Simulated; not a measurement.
# AlH₃+ (doublet): a spread of methods, bases and active spaces

What do other methods, bases and active spaces give for AlH₃+ (doublet) at this geometry, and how long do they take?

Computed with an electronic-structure code, Gaussian basis. Level: the settings change from run to run.

## Step 1: What is computed

The geometry is a PBE0/def2-TZVP stationary point (not a proven minimum).

4 atoms, charge 1, spin multiplicity 2.

Atoms are counted from 1 here; the program's logs count them from 0.

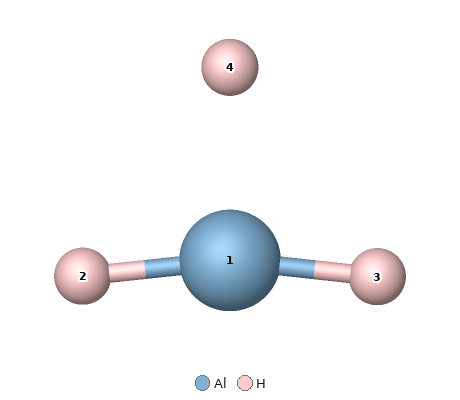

The structure; aluminium light blue, hydrogen pink; atoms are numbered from 1 in the order of the file.

## Step 2: BCCD(T) on ROHF/def2-TZVP

in.yaml reads:

```yaml
crystal:
  periodic: [false, false, false]
  atoms:
    - {symbol: Al, position_ang: [0.000000, 0.057143, 0.000000]}
    - {symbol: H, position_ang: [0.000000, 0.226182, -1.551199]}
    - {symbol: H, position_ang: [0.000000, 0.226189, 1.551197]}
    - {symbol: H, position_ang: [0.000000, -1.982029, 0.000004]}
basis:
  gaussian: {orbitals: def2-TZVP}
total_charge: 1
magnetization: {spin_polarized: false, initial_magnetization: 1}
correlation: {method: bccd_t, electrons: valence}
scf: {lower_state_search: light}
```

Started as:

```console
$ dft run in.yaml --threads 1 --pin off --events-out ev --progress --plain --max-ram 2393MiB
```

The log of the run:

```text
Functional definition: HF
  name "HF"
  cite "Fock, Z. Phys. 61, 126 (1930) doi:10.1007/BF01340294"
  parent pbe
  exchange = exact_x
  correlation = 0
377 factors; integrals over basis functions are off by at most 1.8e-3 eV
mean field evaluation 1: about -6619.1881 eV, gradient 8.9e0 eV
mean field evaluation 2: about -6619.1877 eV, gradient 8.9e0 eV
mean field evaluation 4: about -6620.1954 eV, gradient 7.6e-1 eV
mean field evaluation 8: about -6620.1973 eV, gradient 6.1e-4 eV
mean field evaluation 16: about -6620.1973 eV, gradient 3.5e-6 eV
mean field -6620.19732394 eV, -243.2877643238 hartree, gradient 3.5e-6 eV, S^2 0.750000; 0 other end points of the search recorded, 0 dependent functions left out
5 core orbitals not correlated: weight in the atoms' cores, before any rotation towards them, 1.000 or more for the frozen orbitals, at most 0.000 for the correlated occupied ones
reference -6620.19732394 eV, -243.2877643238 hartree; 3, 2 occupied and 47, 48 virtual orbitals, 377 factors
second order -1.59092974 eV of doubles, -0.00881177 eV of singles
cycle   1  -1.95222477 eV  change   -3.5e-1 eV  update   5.0e-2
cycle   2  -2.11395095 eV  change   -1.6e-1 eV  update   2.1e-2
cycle   3  -2.11907281 eV  change   -5.1e-3 eV  update   8.2e-3
cycle   4  -2.11949766 eV  change   -4.2e-4 eV  update   3.6e-3
cycle   5  -2.11938695 eV  change    1.1e-4 eV  update   1.5e-3
cycle   6  -2.11948777 eV  change   -1.0e-4 eV  update   5.1e-4
cycle   7  -2.11972591 eV  change   -2.4e-4 eV  update   2.0e-4
cycle   8  -2.11972612 eV  change   -2.1e-7 eV  update   7.3e-5
cycle   9  -2.11969788 eV  change    2.8e-5 eV  update   2.2e-5
cycle  10  -2.11970862 eV  change   -1.1e-5 eV  update   6.6e-6
cycle  11  -2.11971011 eV  change   -1.5e-6 eV  update   2.5e-6
perturbative correction -0.02755471 eV, -0.0010126168 hartree
Total energy: -6622.34458875 eV, -243.3666748503 hartree
```

Run time: 0.99 s. Hardware: 1 thread of Intel Xeon 6975P-C, shared host.

From the report: correlation -2.1473 eV; largest double amplitude 0.05.

## Step 3: CISDT/def2-SVP

in.yaml, as its differences from that of step 2:

```diff
@@ -8,6 +8,7 @@
 basis:
-  gaussian: {orbitals: def2-TZVP}
+  gaussian: {orbitals: def2-SVP}
 total_charge: 1
 magnetization: {spin_polarized: false, initial_magnetization: 1}
-correlation: {method: bccd_t, electrons: valence}
-scf: {lower_state_search: light}
+correlation: {active_space: {ras: {orbitals: [2, 1, 25], electrons: 5, max_holes: 3, max_particles: 3}, fixed_orbitals: true}}
+accuracy: high
+output: {forces: true}
```

Launched as before.

The log of the run (excerpt; [...] marks lines left out):

```text
Functional definition: HF
  name "HF"
  cite "Fock, Z. Phys. 61, 126 (1930) doi:10.1007/BF01340294"
  parent pbe
[...]
612 factors; integrals over basis functions are off by at most 3.8e-9 eV
[...]
mean field -6617.83217052 eV, -243.2008465389 hartree, gradient 2.7e-8 eV, S^2 0.750000; 0 other end points of the search recorded, 0 dependent functions left out
reference -6617.83217052 eV, -243.2008465389 hartree; 8, 7 occupied and 25, 26 virtual orbitals, 612 factors
state -6619.75956734 eV, -243.2716770656 hartree
[...]
Total energy: -6619.75956734 eV, -243.2716770656 hartree
Atom 0 at     0.000000     0.057143     0.000000 Å, force    -0.000000     0.047427    -0.000000 eV/Å
Atom 1 at     0.000000     0.226182    -1.551199 Å, force     0.000000    -0.011184     0.111522 eV/Å
Atom 2 at     0.000000     0.226189     1.551197 Å, force     0.000000    -0.011184    -0.111522 eV/Å
Atom 3 at     0.000000    -1.982029     0.000004 Å, force    -0.000000    -0.025059     0.000000 eV/Å
Dipole moment:     0.000000    -0.175224     0.000000 e Å
```

Wall time 1.8 s (1 thread of Intel Xeon 6975P-C, shared host).

From the report: 26,506 determinants.

## Step 4: MP2 on ROHF/aug-cc-pVDZ

in.yaml, as its differences from that of step 3:

```diff
@@ -8,7 +8,8 @@
 basis:
-  gaussian: {orbitals: def2-SVP}
+  gaussian: {orbitals: aug-cc-pVDZ}
 total_charge: 1
 magnetization: {spin_polarized: false, initial_magnetization: 1}
-correlation: {active_space: {ras: {orbitals: [2, 1, 25], electrons: 5, max_holes: 3, max_particles: 3}, fixed_orbitals: true}}
+correlation: {method: mp2, electrons: outside_noble_gas}
 accuracy: high
+scf: {lower_state_search: full}
 output: {forces: true}
```

Same command.

The log of the run (excerpt; [...] marks lines left out):

```text
Functional definition: HF
  name "HF"
  cite "Fock, Z. Phys. 61, 126 (1930) doi:10.1007/BF01340294"
  parent pbe
[...]
1054 factors; integrals over basis functions are off by at most 3.9e-9 eV
[...]
mean field -6620.03400659 eV, -243.2817625220 hartree, gradient 1.6e-8 eV, S^2 0.750000; 3 other end points of the search recorded, 0 dependent functions left out
5 core orbitals not correlated: weight in the atoms' cores, before any rotation towards them, 1.000 or more for the frozen orbitals, at most 0.000 for the correlated occupied ones
reference -6620.03400659 eV, -243.2817625220 hartree; 3, 2 occupied and 46, 47 virtual orbitals, 1054 factors
second order -1.49311566 eV of doubles, -0.00918722 eV of singles
[...]
Total energy: -6621.53630946 eV, -243.3369711343 hartree
Atom 0 at     0.000000     0.057143     0.000000 Å, force    -0.000000     0.309680    -0.000001 eV/Å
Atom 1 at     0.000000     0.226182    -1.551199 Å, force     0.000000    -0.015122     0.089969 eV/Å
Atom 2 at     0.000000     0.226189     1.551197 Å, force     0.000000    -0.015123    -0.089969 eV/Å
Atom 3 at     0.000000    -1.982029     0.000004 Å, force     0.000000    -0.279436     0.000001 eV/Å
Dipole moment:    -0.000000    -0.208721     0.000000 e Å
```

It took 1.4 s on 1 thread of Intel Xeon 6975P-C, shared host.

## Step 5: CCSD(T) on ROHF/6-31G*

in.yaml, as its differences from that of step 4:

```diff
@@ -8,8 +8,6 @@
 basis:
-  gaussian: {orbitals: aug-cc-pVDZ}
+  gaussian: {orbitals: "6-31G*"}
 total_charge: 1
 magnetization: {spin_polarized: false, initial_magnetization: 1}
-correlation: {method: mp2, electrons: outside_noble_gas}
-accuracy: high
-scf: {lower_state_search: full}
-output: {forces: true}
+correlation: {method: ccsd_t, electrons: all}
+scf: {omitted_lower_state_checks: [cluster_reference]}
```

Launched as before.

The log of the run (excerpt; [...] marks lines left out):

```text
Functional definition: HF
  name "HF"
  cite "Fock, Z. Phys. 61, 126 (1930) doi:10.1007/BF01340294"
  parent pbe
[...]
261 factors; integrals over basis functions are off by at most 6.3e-4 eV
[...]
mean field -6619.48782235 eV, -243.2616906215 hartree, gradient 1.4e-6 eV, S^2 0.750000; 0 other end points of the search recorded, 0 dependent functions left out
reference -6619.48782235 eV, -243.2616906215 hartree; 8, 7 occupied and 17, 18 virtual orbitals, 261 factors
second order -1.29498882 eV of doubles, -0.00759656 eV of singles
cycle   1  -1.57165888 eV  change   -2.7e-1 eV  update   4.8e-2
[...]
cycle   9  -1.72926009 eV  change    1.8e-5 eV  update   1.5e-5
perturbative correction -0.02503004 eV, -0.0009198370 hartree
Total energy: -6621.24211248 eV, -243.3261595945 hartree
Checks for a lower state left out: cluster_reference
```

It took 0.36 s on 1 thread of Intel Xeon 6975P-C, shared host.

From the report: correlation -1.7543 eV; T1 0.013; largest double amplitude 0.05.

## Step 6: NEVPT2(3,4)/cc-pVDZ

in.yaml, as its differences from that of step 5:

```diff
@@ -8,6 +8,6 @@
 basis:
-  gaussian: {orbitals: "6-31G*"}
+  gaussian: {orbitals: cc-pVDZ}
 total_charge: 1
 magnetization: {spin_polarized: false, initial_magnetization: 1}
-correlation: {method: ccsd_t, electrons: all}
-scf: {omitted_lower_state_checks: [cluster_reference]}
+correlation: {method: sc_nevpt2, electrons: all, active_space: {window: {electrons: 3, orbitals: 4}}}
+scf: {lower_state_search: off}
```

The command is unchanged.

The log of the run (excerpt; [...] marks lines left out):

```text
Functional definition: HF
  name "HF"
  cite "Fock, Z. Phys. 61, 126 (1930) doi:10.1007/BF01340294"
  parent pbe
[...]
308 factors; integrals over basis functions are off by at most 1.6e-3 eV
[...]
mean field -6619.99691395 eV, -243.2803993928 hartree, gradient 2.1e-6 eV, S^2 0.750000; 0 other end points of the search recorded, 0 dependent functions left out
reference -6619.99691395 eV, -243.2803993928 hartree; 8, 7 occupied and 25, 26 virtual orbitals, 308 factors
state -6620.58042644 eV, -243.3018430810 hartree
state -6620.58042644 eV, -243.3018430810 hartree; corrected -6621.64600391 eV, -243.3410023308 hartree
Total energy: -6621.64600391 eV, -243.3410023308 hartree
Checks for a lower state left out: stability, starts, cluster_reference, orbital_swaps, neighbouring_geometries, increment
```

Run time: 0.33 s. Hardware: 1 thread of Intel Xeon 6975P-C, shared host.

From the report: 24 determinants; active occupations 1.97, 1.00, 0.03, 0.01.

## Step 7: BCCD(T) on UHF/def2-mTZVP

in.yaml reads:

```yaml
crystal:
  periodic: [false, false, false]
  atoms:
    - {symbol: Al, position_ang: [0.000000, 0.057143, 0.000000]}
    - {symbol: H, position_ang: [0.000000, 0.226182, -1.551199]}
    - {symbol: H, position_ang: [0.000000, 0.226189, 1.551197]}
    - {symbol: H, position_ang: [0.000000, -1.982029, 0.000004]}
basis:
  gaussian: {orbitals: def2-mTZVP}
total_charge: 1
magnetization: {spin_polarized: true, initial_magnetization: 1}
hamiltonian: {pseudopotentials: {relativity: scalar}}
correlation: {method: bccd_t, electrons: valence}
accuracy: high
```

The command is unchanged.

The log of the run (excerpt; [...] marks lines left out):

```text
Functional definition: HF
  name "HF"
  cite "Fock, Z. Phys. 61, 126 (1930) doi:10.1007/BF01340294"
  parent pbe
[...]
569 factors; integrals over basis functions are off by at most 3.6e-9 eV
[...]
mean field -6630.70449425 eV, -243.6738957109 hartree, gradient 2.8e-8 eV, S^2 0.752898; 0 other end points of the search recorded, 0 dependent functions left out
5 core orbitals not correlated: weight in the atoms' cores, before any rotation towards them, 1.000 or more for the frozen orbitals, at most 0.000 for the correlated occupied ones
reference -6630.70449425 eV, -243.6738957109 hartree; 3, 2 occupied and 23, 24 virtual orbitals, 569 factors
second order -1.02664725 eV of doubles, -0.00000000 eV of singles
cycle   1  -1.28355634 eV  change   -2.6e-1 eV  update   4.6e-2
[...]
cycle  22  -1.43477461 eV  change   3.2e-10 eV  update  5.7e-10
perturbative correction -0.01867220 eV, -0.0006861908 hartree
Total energy: -6632.15794107 eV, -243.7273088961 hartree
Relativity: scalar
```

Run time: 0.75 s. Hardware: 1 thread of Intel Xeon 6975P-C, shared host.

From the report: ⟨S²⟩ of the determinant 0.753 (pure doublet: 0.75); correlation -1.4534 eV; largest double amplitude 0.05.

## Step 8: CCSD(T) on UHF/6-31G*

in.yaml, as its differences from that of step 7:

```diff
@@ -8,7 +8,7 @@
 basis:
-  gaussian: {orbitals: def2-mTZVP}
+  gaussian: {orbitals: "6-31G*"}
 total_charge: 1
 magnetization: {spin_polarized: true, initial_magnetization: 1}
-hamiltonian: {pseudopotentials: {relativity: scalar}}
-correlation: {method: bccd_t, electrons: valence}
+correlation: {method: ccsd_t, electrons: valence}
 accuracy: high
+scf: {omitted_lower_state_checks: [cluster_reference]}
```

Same command.

The log of the run (excerpt; [...] marks lines left out):

```text
Functional definition: HF
  name "HF"
  cite "Fock, Z. Phys. 61, 126 (1930) doi:10.1007/BF01340294"
  parent pbe
[...]
468 factors; integrals over basis functions are off by at most 3.9e-9 eV
[...]
mean field -6619.50215147 eV, -243.2622172066 hartree, gradient 2.9e-8 eV, S^2 0.752721; 0 other end points of the search recorded, 0 dependent functions left out
5 core orbitals not correlated: weight in the atoms' cores, before any rotation towards them, 1.000 or more for the frozen orbitals, at most 0.000 for the correlated occupied ones
reference -6619.50215147 eV, -243.2622172066 hartree; 3, 2 occupied and 17, 18 virtual orbitals, 468 factors
second order -1.07025049 eV of doubles, -0.00000000 eV of singles
cycle   1  -1.33880573 eV  change   -2.7e-1 eV  update   4.6e-2
[...]
cycle  24  -1.48984234 eV  change  -9.9e-11 eV  update  1.2e-10
perturbative correction -0.01859956 eV, -0.0006835212 hartree
Total energy: -6621.01059337 eV, -243.3176514241 hartree
Checks for a lower state left out: cluster_reference
```

It took 0.36 s on 1 thread of Intel Xeon 6975P-C, shared host.

From the report: ⟨S²⟩ of the determinant 0.753 (pure doublet: 0.75); correlation -1.5084 eV; T1 0.017; largest double amplitude 0.05.

## Step 9: BCCD on ROHF/6-31G*

in.yaml, as its differences from that of step 8:

```diff
@@ -10,5 +10,4 @@
 total_charge: 1
-magnetization: {spin_polarized: true, initial_magnetization: 1}
-correlation: {method: ccsd_t, electrons: valence}
-accuracy: high
-scf: {omitted_lower_state_checks: [cluster_reference]}
+magnetization: {spin_polarized: false, initial_magnetization: 1}
+correlation: {method: bccd, electrons: all}
+scf: {lower_state_search: full}
```

Launched as before.

The log of the run (excerpt; [...] marks lines left out):

```text
Functional definition: HF
  name "HF"
  cite "Fock, Z. Phys. 61, 126 (1930) doi:10.1007/BF01340294"
  parent pbe
[...]
261 factors; integrals over basis functions are off by at most 6.3e-4 eV
[...]
mean field -6619.48782235 eV, -243.2616906215 hartree, gradient 1.4e-6 eV, S^2 0.750000; 3 other end points of the search recorded, 0 dependent functions left out
reference -6619.48782235 eV, -243.2616906215 hartree; 8, 7 occupied and 17, 18 virtual orbitals, 261 factors
second order -1.29498882 eV of doubles, -0.00759656 eV of singles
cycle   1  -1.58029043 eV  change   -2.8e-1 eV  update   4.8e-2
[...]
cycle  10  -1.72921294 eV  change   -5.3e-6 eV  update   6.6e-6
Total energy: -6621.21703529 eV, -243.3252380247 hartree
```

It took 0.39 s on 1 thread of Intel Xeon 6975P-C, shared host.

From the report: correlation -1.7292 eV; largest double amplitude 0.05.

## Step 10: CASSCF(3,5)/def2-SVP

in.yaml, as its differences from that of step 9:

```diff
@@ -8,6 +8,6 @@
 basis:
-  gaussian: {orbitals: "6-31G*"}
+  gaussian: {orbitals: def2-SVP}
 total_charge: 1
 magnetization: {spin_polarized: false, initial_magnetization: 1}
-correlation: {method: bccd, electrons: all}
-scf: {lower_state_search: full}
+correlation: {active_space: {window: {electrons: 3, orbitals: 5}}}
+output: {forces: true}
```

The command is unchanged.

The log of the run (excerpt; [...] marks lines left out):

```text
Functional definition: HF
  name "HF"
  cite "Fock, Z. Phys. 61, 126 (1930) doi:10.1007/BF01340294"
  parent pbe
[...]
313 factors; integrals over basis functions are off by at most 1.8e-3 eV
[...]
mean field -6617.83214628 eV, -243.2008456479 hartree, gradient 6.2e-7 eV, S^2 0.750000; 0 other end points of the search recorded, 0 dependent functions left out
reference -6617.83214628 eV, -243.2008456479 hartree; 8, 7 occupied and 25, 26 virtual orbitals, 313 factors
state -6618.53509578 eV, -243.2266785655 hartree
[...]
WARN: the results are in doubt because the forces break the atoms' symmetry
Total energy: -6618.53509578 eV, -243.2266785655 hartree
Atom 0 at     0.000000     0.057143     0.000000 Å, force    -0.000000     0.333622     0.073179 eV/Å
Atom 1 at     0.000000     0.226182    -1.551199 Å, force     0.000000    -0.022548     0.210539 eV/Å
Atom 2 at     0.000000     0.226189     1.551197 Å, force    -0.000000    -0.027195    -0.281380 eV/Å
Atom 3 at     0.000000    -1.982029     0.000004 Å, force    -0.000000    -0.283879    -0.002338 eV/Å
Dipole moment:    -0.000000    -0.195395    -0.039851 e Å
In doubt: the forces break the atoms' symmetry
```

Wall time 1.1 s (1 thread of Intel Xeon 6975P-C, shared host).

From the report: 50 determinants; active occupations 1.96, 1.00, 0.02, 0.01, 0.01. Mind the lines of doubt at the end of the log.

## Step 11: All runs side by side

Where basis and cores are those of an earlier FCI/aug-cc-pVDZ run (-6622.0989 eV), and the state is the same kind, the miss against it is given. † marks a result that the program doubts.

| level | correlated | functions | energy (eV) | from FCI (meV) | time |
| --- | --- | --- | --- | --- | --- |
| BCCD(T) on ROHF/def2-TZVP | valence | 55 | -6622.3446 |  | 0.99 s |
| CISDT/def2-SVP | valence | 33 | -6619.7596 |  | 1.8 s |
| MP2 on ROHF/aug-cc-pVDZ | outside noble gas | 54 | -6621.5363 | 562.6 | 1.4 s |
| CCSD(T) on ROHF/6-31G* | all | 25 | -6621.2421 |  | 0.36 s |
| NEVPT2(3,4)/cc-pVDZ | all | 33 | -6621.6460 |  | 0.33 s |
| BCCD(T) on UHF/def2-mTZVP (relativity set) | valence | 31 | -6632.1579 |  | 0.75 s |
| CCSD(T) on UHF/6-31G* | valence | 25 | -6621.0106 |  | 0.36 s |
| BCCD on ROHF/6-31G* | all | 25 | -6621.2170 |  | 0.39 s |
| CASSCF(3,5)/def2-SVP † |  | 33 | -6618.5351 |  | 1.1 s |

## Step 12: What came out

| quantity | value |
| --- | --- |
| runs | 9 |
| quickest | NEVPT2(3,4)/cc-pVDZ, 0.33 s |
| slowest | CISDT/def2-SVP, 1.8 s |

Total energies in different bases, with other cores or another treatment of relativity can't be set against each other. CISDT/def2-SVP took 5 times as long as NEVPT2(3,4)/cc-pVDZ; the jobs differ in more than the method.
